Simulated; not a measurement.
**LaRhSi3 (I4mm): from the first guess to the electronic structure**

Task: find the zero-pressure cell of LaRhSi3 (I4mm) and describe its electrons.

Program: an electronic-structure code. Level of theory: DFT r²SCAN, scalar-relativistic, plane waves, PAW (the target; the first runs use scalar-relativistic PBE). These are calculated values, not measurements.

**The experiment to reproduce.**

LaRhSi₃: measured structural, superconducting and electronic properties

These values refer to the non-centrosymmetric tetragonal phase of LaRhSi₃, space group I4mm, with the BaNiSn₃ structure. Rietveld refinement of X-ray data from a powdered, arc-melted and annealed sample gave a = 4.2694 ± 0.0003 Å and c = 9.8357 ± 0.0010 Å at room temperature [1]. Thermal expansion and zero-point motion make this cell larger than a static one, by roughly a few tenths of a percent in length.

Polycrystalline material made in the same way becomes superconducting at 2.16 ± 0.08 K in zero field, as seen in magnetic susceptibility, resistivity and specific heat [1]. The normal-state specific heat gives an electronic coefficient of 6.04 mJ/(mol K²) per formula unit [1]. The T³ term, fitted between 2.25 and 7 K, corresponds to a Debye temperature of 357 K, counting all atoms in the formula unit [1].

De Haas–van Alphen work on single crystals, quoted from earlier studies, found effective masses up to 1.6 mₑ [1].

The least direct value is the electron-phonon coupling, λ ≈ 0.5, obtained from the transition and Debye temperatures by McMillan's formula with an assumed μ* = 0.13; the source concludes that coupling is weak [1]. A λ of this size would raise the electronic coefficient about 1.5-fold above the bare band value.

Sources

[1] "Specific heat and $\mu$SR study on the noncentrosymmetric superconductor LaRhSi3" (2011, arXiv:1108.0193)

Compared below:

“Specific heat and \muSR study on the noncentrosymmetric superconductor LaRhSi3”, 2011, arxiv:1108.0193 reports, for a powder of LaRhSi3 at 300 K: lattice constant a 4.2694 ± 0.0003 Å; lattice constant c 9.8357 ± 0.001 Å.

The results are compared with them further down.

### Step 1. The system as given

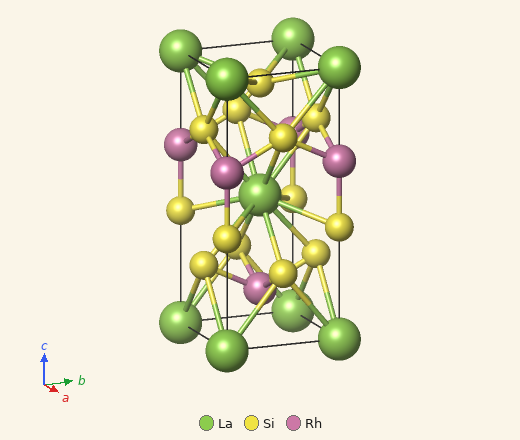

Start, viewed slightly off an axis; lanthanum green, silicon yellow, rhodium pink. Atoms on the faces are drawn again on the opposite ones. The cell drawn here is the conventional one.

Structure file:

```cif
data_structure
_symmetry_space_group_name_H-M 'I4mm'
_symmetry_Int_Tables_number 107
_cell_length_a 4.2697
_cell_length_b 4.2697
_cell_length_c 9.8693
_cell_angle_alpha 90.000
_cell_angle_beta 90.000
_cell_angle_gamma 90.000
_cell_volume 179.92
loop_
_atom_site_label
_atom_site_type_symbol
_atom_site_symmetry_multiplicity
_atom_site_Wyckoff_symbol
_atom_site_fract_x
_atom_site_fract_y
_atom_site_fract_z
_atom_site_occupancy
La1 La 2 a 0.50000 0.50000 0.49950 1
Si1 Si 2 a 0.00000 0.00000 0.41193 1
Si2 Si 4 b 0.50000 0.00000 0.26202 1
Rh1 Rh 2 a 0.50000 0.50000 0.15453 1
```

### Step 2. Relaxing cell and atoms (PBE, 6×6×6 mesh)

input.yaml

```yaml
crystal:
  lattice:
    - [-2.13486789, 2.13486789, 4.93463177]
    - [2.13486789, -2.13486789, 4.93463177]
    - [2.13486789, 2.13486789, -4.93463177]
  atoms:
    - { symbol: La, position: [0.99949889, 0.99949889, 0.0] }
    - { symbol: Si, position: [0.41193168, 0.41193168, 0.0] }
    - { symbol: Si, position: [0.26201892, 0.76201892, 0.5] }
    - { symbol: Si, position: [0.76201892, 0.26201892, 0.5] }
    - { symbol: Rh, position: [0.65453058, 0.65453058, 0.0] }
basis:
  ecutwfc: 420
  ecutrho_ratio: 4
kpoints:
  mp_grid: { grid: [6, 6, 6] }
hamiltonian:
  xc: pbe
scf:
  occupations: { method: gaussian, width: 0.05 }
output:
  forces: true
  stress: true
  eigenvalues: true
relax:
  f_tol: 0.03
  max_steps: 60
  cell: { stress_tol: 0.3 }
```

The run is started by

```sh
$ dft run input.yaml --threads 4 --pin off --max-ram 10240MiB --backend cpu --events-out ev --progress --plain --runs-dir out
```

What it wrote, cut to the lines that bear on the results:

```text
Warning: RAYON_NUM_THREADS=4 ignored (pool sized by the plan → 4); use --threads N
[...]
Pseudopotentials: kind: paw
Pseudopotential: La, paw, valence charge 11, recommended cutoff 420 eV (normal), La.paw
Pseudopotential: Si, paw, valence charge 4, recommended cutoff 420 eV (normal), Si.paw
Pseudopotential: Rh, paw, valence charge 17, recommended cutoff 420 eV (normal), Rh.paw
Functional definition: PBE
[...]
Crystal: 5 atoms, lattice volume = 89.962 Å³
Basis set: ecut = 420 eV, 1753 PW (Γ), exchange–correlation on 80×80×80 points (8 copies of the dense FFT grid, shifted against one another)
Bands: 25, of which v1, the nominal top of the filled ones, is band 20 counted from 1 (19 counted from 0)
Symmetry: 8 space group operations
Space group: I4mm (ITA 107), of the structure as read, at distance tolerance 4.5e-5 Å
k-points: 30 of 216 (time reversal used)
[...]
SCF iter   1: F=—  HF=-14564.599527 eV  |F-HF|=—  |Δ(HF+E_count)|=         —  Δρ=3.80e-3  dr2=1.38e-2  ethr=1.77e-3  ⟨swp⟩=5.8  Hψ=3483  notcnv=0
[...]
relax step   1: F+E_penalty+E_count = -14564.59864509 eV  Δ(F+E_penalty+E_count) = +0.000e0 eV  max|allowed force component| = 1.102e-1 eV/Å  Δτ_max = 0.0000 Å  P = +0.996 GPa  Ω = 89.962 Å³  (7 SCF iters, dr2 threshold 1.00e-7 eV, accepted)
[...]
Free energy (F): -14564.601215 eV
[...]
E sigma→0 (E₀):  -14564.600110 eV
Entropy (-TS):   -0.002209 eV (-0.442 meV/atom)
Fermi energy:    12.867858 eV
[...]
--- Forces (eV/Å), atoms counted from 1 ---
  atom   1  La    -0.00000000     0.00000000     0.00845639
  atom   2  Si     0.00000000    -0.00000000     0.02116388
  atom   3  Si     0.00000000     0.00000000    -0.00470202
  atom   4  Si     0.00000000     0.00000000    -0.00470202
  atom   5  Rh     0.00000000     0.00000000    -0.02022529
[...]
--- Stress (GPa, compression-positive) ---
       -0.022304       0.000000      -0.000000
        0.000000      -0.022304      -0.000000
       -0.000000       0.000000      -0.043314
  P = ⅓ Tr σ = -0.0293 GPa (-0.293 kbar)
--- Band table (eV; the first three rows and the last of 30) ---
[... band rows left out ...]
[...]
--- Relaxed structure (3 steps of the walk, 3 accepted, 1 SCFs on fresh bases) ---
  F+E_penalty+E_count = -14564.60121489 eV   max|allowed force component| = 2.117e-2 eV/Å   (the final SCF, on the basis selected at the relaxed cell)
  cell:  # Å, volume = 90.7144 Å³
    - [-2.14080983671095, 2.14080983671095, 4.94834758769623]
    - [2.14080983671095, -2.14080983671095, 4.94834758769623]
    - [2.14080983671095, 2.14080983671095, -4.94834758769623]
  atoms:
    - { symbol: La, position: [0.9993665274045128, 0.9993665274045128, -1.4447193331791471e-33] }
    - { symbol: Si, position: [0.41242292284526955, 0.41242292284526955, -1.6695986009401278e-33] }
    - { symbol: Si, position: [0.26194690418384353, 0.7619469041838437, 0.5000000000000001] }
    - { symbol: Si, position: [0.7619469041838437, 0.26194690418384353, 0.5000000000000001] }
    - { symbol: Rh, position: [0.654315731382531, 0.654315731382531, -6.5404991065072955e-34] }
```

It took 8.7 s on 4 threads of Arm Neoverse V2, shared host; peak memory 0.44 GiB.

Step by step:

```tsv
step	energy from step 1 (meV/atom)	largest force component (eV/Å)	pressure (GPa)	volume (Å³/atom)
1	0.0	0.110	1.00	17.992
2	-0.4	0.038	-0.19	18.164
3	-0.5	0.021	-0.03	18.143
4	-0.5	0.021	-0.03	18.143
```

Step 1 is the start. Step 4 repeats the geometry before it on a plane-wave basis chosen anew for the final cell, which leaves the energy as it was.

Result: volume 18.143 Å³/atom, pressure -0.03 GPa, a metal on this mesh.

### Step 3. First run at r²SCAN

input.yaml

```yaml
crystal:
  lattice:
    - [-2.1408098367, 2.1408098367, 4.9483475877]
    - [2.1408098367, -2.1408098367, 4.9483475877]
    - [2.1408098367, 2.1408098367, -4.9483475877]
  atoms:
    - { symbol: La, position: [0.9993665274, 0.9993665274, 0.0] }
    - { symbol: Si, position: [0.4124229228, 0.4124229228, 0.0] }
    - { symbol: Si, position: [0.2619469042, 0.7619469042, 0.5] }
    - { symbol: Si, position: [0.7619469042, 0.2619469042, 0.5] }
    - { symbol: Rh, position: [0.6543157314, 0.6543157314, 0.0] }
basis:
  ecutwfc: 500
  ecutrho_ratio: 4
kpoints:
  mp_grid: { grid: [14, 14, 14] }
hamiltonian:
  xc: r2scan
scf:
  occupations: { method: gaussian, width: 0.05 }
output:
  forces: true
  stress: true
  eigenvalues: true
relax:
  f_tol: 0.02
  max_steps: 40
  cell: { stress_tol: 0.2, fix: [volume] }
```

The run is started by

```sh
$ dft run input.yaml --threads 4 --pin off --max-ram 10240MiB --backend cpu --events-out ev --progress --plain --runs-dir out
```

What it wrote, cut to the lines that bear on the results:

```text
Warning: RAYON_NUM_THREADS=4 ignored (pool sized by the plan → 4); use --threads N
[...]
[... 1 set-up line as earlier in the session ...]
Pseudopotential: La, paw, valence charge 11, recommended cutoff 500 eV (meta_gga), La.paw
Pseudopotential: Si, paw, valence charge 4, recommended cutoff 500 eV (meta_gga), Si.paw
Pseudopotential: Rh, paw, valence charge 17, recommended cutoff 500 eV (meta_gga), Rh.paw
Functional definition: r2SCAN
[...]
Crystal: 5 atoms, lattice volume = 90.714 Å³
Basis set: ecut = 500 eV, 2291 PW (Γ), exchange–correlation on 180×180×180 points (64 copies of the dense FFT grid, shifted against one another)
Bands: 25, of which v1, the nominal top of the filled ones, is band 20 counted from 1 (19 counted from 0)
[... 2 set-up lines as earlier in the session ...]
k-points: 244 of 2744 (time reversal used)
[...]
       -0.000000       0.000000      -0.925055
  P = ⅓ Tr σ = -0.8922 GPa (-8.922 kbar)
--- Band table (eV; the first three rows and the last of 244) ---
[... band rows left out ...]
[...]
--- Relaxed structure (3 steps of the walk, 3 accepted, 1 SCFs on fresh bases) ---
  F+E_penalty+E_count = -14601.46788512 eV   max|allowed force component| = 1.068e-2 eV/Å   (the final SCF, on the basis selected at the relaxed cell)
  cell:  # Å, volume = 90.7144 Å³
    - [-2.140695101060604, 2.140695101060604, 4.948878038803616]
    - [2.140695101060604, -2.140695101060604, 4.948878038803616]
    - [2.140695101060604, 2.140695101060604, -4.948878038803616]
  atoms:
    - { symbol: La, position: [0.9993587617172897, 0.9993587617172897, 3.4314401229052214e-20] }
    - { symbol: Si, position: [0.41219735402265073, 0.41219735402265073, -8.570815470710048e-20] }
    - { symbol: Si, position: [0.2617748102247537, 0.7617748102247537, 0.5] }
    - { symbol: Si, position: [0.7617748102247537, 0.2617748102247537, 0.5] }
    - { symbol: Rh, position: [0.6548932538105526, 0.6548932538105526, 2.8412982094533024e-19] }
```

Wall time 1.9 min (4 threads of Arm Neoverse V2, shared host); peak memory 1.1 GiB.

Step by step:

```tsv
step	energy from step 1 (meV/atom)	largest force component (eV/Å)	pressure (GPa)	volume (Å³/atom)
1	0.0	0.099	-0.94	18.143
2	-0.1	0.028	-0.90	18.143
3	-0.1	0.011	-0.89	18.143
4	-0.1	0.011	-0.89	18.143
```

Step 1 is the start. Step 4 repeats the geometry before it on a plane-wave basis chosen anew for the final cell, which leaves the energy as it was. The run keeps the 8 symmetry operations that it found, so it can't reach a distortion that breaks them.

This gives: volume 18.143 Å³/atom, pressure -0.89 GPa, metallic.

### Step 4. Stepping to 18.035 Å³/atom, shape and atoms relaxed

input.yaml

```yaml
crystal:
  lattice:
    - [-2.1364423239, 2.1364423239, 4.9390464307]
    - [2.1364423239, -2.1364423239, 4.9390464307]
    - [2.1364423239, 2.1364423239, -4.9390464307]
  atoms:
    - { symbol: La, position: [0.9993587617, 0.9993587617, 0.0] }
    - { symbol: Si, position: [0.412197354, 0.412197354, 0.0] }
    - { symbol: Si, position: [0.2617748102, 0.7617748102, 0.5] }
    - { symbol: Si, position: [0.7617748102, 0.2617748102, 0.5] }
    - { symbol: Rh, position: [0.6548932538, 0.6548932538, 0.0] }
basis:
  ecutwfc: 500
  ecutrho_ratio: 4
kpoints:
  mp_grid: { grid: [14, 14, 14] }
hamiltonian:
  xc: r2scan
scf:
  occupations: { method: gaussian, width: 0.05 }
output:
  forces: true
  stress: true
  eigenvalues: true
relax:
  f_tol: 0.01
  max_steps: 40
  cell: { stress_tol: 0.1, fix: [volume] }
```

The run is started by

```sh
$ dft run input.yaml --threads 4 --pin off --max-ram 10240MiB --backend cpu --events-out ev --progress --plain --runs-dir out
```

What it wrote, cut to the lines that bear on the results:

```text
Warning: RAYON_NUM_THREADS=4 ignored (pool sized by the plan → 4); use --threads N
[...]
[... 5 set-up lines as earlier in the session ...]
[...]
Crystal: 5 atoms, lattice volume = 90.175 Å³
Basis set: ecut = 500 eV, 2291 PW (Γ), exchange–correlation on 180×180×180 points (64 copies of the dense FFT grid, shifted against one another)
Bands: 25, of which v1, the nominal top of the filled ones, is band 20 counted from 1 (19 counted from 0)
[... 2 set-up lines as earlier in the session ...]
k-points: 244 of 2744 (time reversal used)
[...]
       -0.000000       0.000000      -0.185513
  P = ⅓ Tr σ = -0.1739 GPa (-1.739 kbar)
--- Band table (eV; the first three rows and the last of 244) ---
[... band rows left out ...]
[...]
--- Relaxed structure (2 steps of the walk, 2 accepted, 1 SCFs on fresh bases) ---
  F+E_penalty+E_count = -14601.46971435 eV   max|allowed force component| = 6.698e-3 eV/Å   (the final SCF, on the basis selected at the relaxed cell)
  cell:  # Å, volume = 90.1749 Å³
    - [-2.136227014380343, 2.136227014380343, 4.940042090148586]
    - [2.136227014380343, -2.136227014380343, 4.940042090148586]
    - [2.136227014380343, 2.136227014380343, -4.940042090148586]
  atoms:
    - { symbol: La, position: [0.9993677245720305, 0.9993677245720305, 7.512742213223611e-20] }
    - { symbol: Si, position: [0.4120620857262252, 0.4120620857262252, -3.144014040207313e-20] }
    - { symbol: Si, position: [0.2619223612509229, 0.7619223612509228, 0.49999999999999994] }
    - { symbol: Si, position: [0.7619223612509228, 0.2619223612509229, 0.49999999999999994] }
    - { symbol: Rh, position: [0.6547244570998987, 0.6547244570998987, -2.92351236015339e-20] }
```

Wall time 86 s (4 threads of Arm Neoverse V2, shared host); peak memory 1.1 GiB.

Step by step:

```tsv
step	energy from step 1 (meV/atom)	largest force component (eV/Å)	pressure (GPa)	volume (Å³/atom)
1	0.0	0.033	-0.14	18.035
2	0.0	0.007	-0.17	18.035
3	0.0	0.007	-0.17	18.035
```

Step 1 is the start. Step 3 repeats the geometry before it on a plane-wave basis chosen anew for the final cell, which leaves the energy as it was. The run keeps the 8 symmetry operations that it found, so it can't reach a distortion that breaks them.

Result: volume 18.035 Å³/atom, pressure -0.17 GPa, metallic.

### Step 5. Next volume: 18.009 Å³/atom, shape and atoms relaxed

input.yaml

```yaml
crystal:
  lattice:
    - [-2.1352158434, 2.1352158434, 4.9377037491]
    - [2.1352158434, -2.1352158434, 4.9377037491]
    - [2.1352158434, 2.1352158434, -4.9377037491]
  atoms:
    - { symbol: La, position: [0.9993677246, 0.9993677246, 0.0] }
    - { symbol: Si, position: [0.4120620857, 0.4120620857, 0.0] }
    - { symbol: Si, position: [0.2619223613, 0.7619223613, 0.5] }
    - { symbol: Si, position: [0.7619223613, 0.2619223613, 0.5] }
    - { symbol: Rh, position: [0.6547244571, 0.6547244571, 0.0] }
basis:
  ecutwfc: 500
  ecutrho_ratio: 4
kpoints:
  mp_grid: { grid: [14, 14, 14] }
hamiltonian:
  xc: r2scan
scf:
  occupations: { method: gaussian, width: 0.05 }
output:
  forces: true
  stress: true
  eigenvalues: true
relax:
  f_tol: 0.01
  max_steps: 40
  cell: { stress_tol: 0.1, fix: [volume] }
```

The run is started by

```sh
$ dft run input.yaml --threads 4 --pin off --max-ram 10240MiB --backend cpu --events-out ev --progress --plain --runs-dir out
```

What it wrote, cut to the lines that bear on the results:

```text
Warning: RAYON_NUM_THREADS=4 ignored (pool sized by the plan → 4); use --threads N
[...]
[... 5 set-up lines as earlier in the session ...]
[...]
Crystal: 5 atoms, lattice volume = 90.047 Å³
Basis set: ecut = 500 eV, 2291 PW (Γ), exchange–correlation on 180×180×180 points (64 copies of the dense FFT grid, shifted against one another)
Bands: 25, of which v1, the nominal top of the filled ones, is band 20 counted from 1 (19 counted from 0)
[... 2 set-up lines as earlier in the session ...]
k-points: 244 of 2744 (time reversal used)
[...]
       -0.000000      -0.000000      -0.030997
  P = ⅓ Tr σ = -0.0108 GPa (-0.108 kbar)
--- Band table (eV; the first three rows and the last of 244) ---
[... band rows left out ...]
[...]
--- Relaxed structure (2 steps of the walk, 2 accepted, 1 SCFs on fresh bases) ---
  F+E_penalty+E_count = -14601.46979356 eV   max|allowed force component| = 7.084e-3 eV/Å   (the final SCF, on the basis selected at the relaxed cell)
  cell:  # Å, volume = 90.0469 Å³
    - [-2.1352029582837493, 2.1352029582837493, 4.937763343508621]
    - [2.1352029582837493, -2.1352029582837493, 4.937763343508621]
    - [2.1352029582837493, 2.1352029582837493, -4.937763343508621]
  atoms:
    - { symbol: La, position: [0.999557267942543, 0.999557267942543, 8.941964856265738e-20] }
    - { symbol: Si, position: [0.4119591463392525, 0.4119591463392525, -4.449491136607915e-20] }
    - { symbol: Si, position: [0.26193036407052567, 0.7619303640705257, 0.5] }
    - { symbol: Si, position: [0.7619303640705257, 0.26193036407052567, 0.5] }
    - { symbol: Rh, position: [0.6546218475771534, 0.6546218475771534, -4.33128110061728e-20] }
```

Run time: 88 s. Hardware: 4 threads of Arm Neoverse V2, shared host; peak memory 1.1 GiB.

Relaxation path:

```tsv
step	energy from step 1 (meV/atom)	largest force component (eV/Å)	pressure (GPa)	volume (Å³/atom)
1	0.0	0.013	0.01	18.009
2	0.0	0.007	-0.01	18.009
3	0.0	0.007	-0.01	18.009
```

Step 1 is the start. Step 3 repeats the geometry before it on a plane-wave basis chosen anew for the final cell, which leaves the energy as it was. The run keeps the 8 symmetry operations that it found, so it can't reach a distortion that breaks them.

In short: volume 18.009 Å³/atom, pressure -0.01 GPa, a metal on this mesh.

### Step 6. The volume search in one table

```tsv
step	level	mesh	relaxed	volume (Å³/atom)	pressure (GPa)
2	PBE	6×6×6	all	18.143	-0.03
3	r²SCAN	14×14×14	shape, atoms	18.143	-0.89
4	r²SCAN	14×14×14	shape, atoms	18.035	-0.17
5	r²SCAN	14×14×14	shape, atoms	18.009	-0.01
```

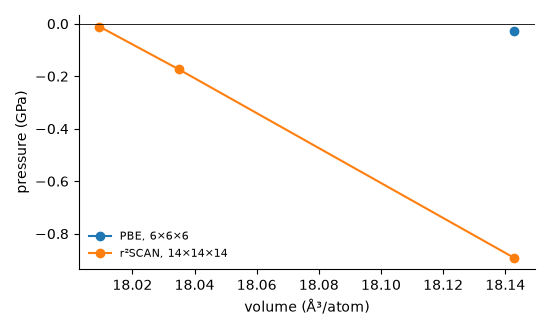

Pressure against volume, run by run.

[end of part 1 of 2]
